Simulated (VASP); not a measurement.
# Band structure of SrCl₂, by element

SrCl₂ in the cubic space group Fm3̄m; a = 6.994 Å. Computed with r²SCAN in VASP (7 × 7 × 7 k-points). The size of the dots shows how much of each state lies on each element, as shares of the weight projected on atoms.

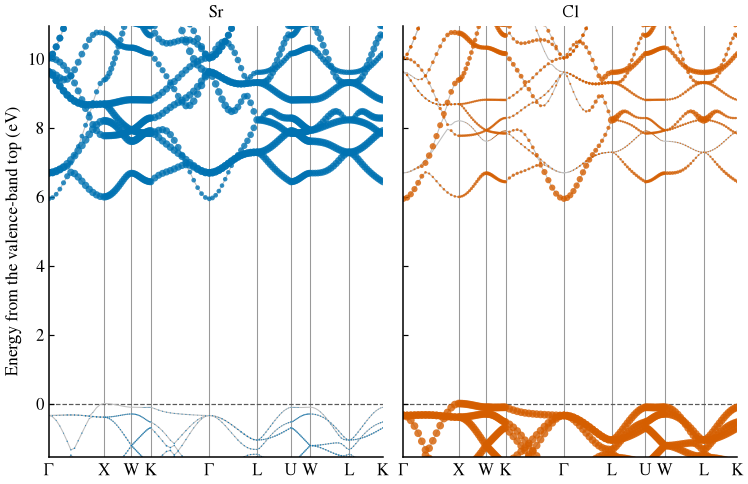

At the valence-band top, at X, nearly all of the weight lies on Cl. At the conduction-band bottom, at Γ, 62 % of the weight lies on Cl and 38 % on Sr. On the lines shown, the highest filled state is at X, the lowest empty one at Γ. That makes an indirect gap of 5.93 eV. Vertical transitions start at 5.99 eV, at X.

Run time: 7.4 min on 2 MPI ranks of AMD EPYC 7R43 (Zen 3), shared host (VASP, SCF and bands, r2SCAN, SrCl2, 3 atoms, k-mesh 7×7×7, cutoff 400 eV).
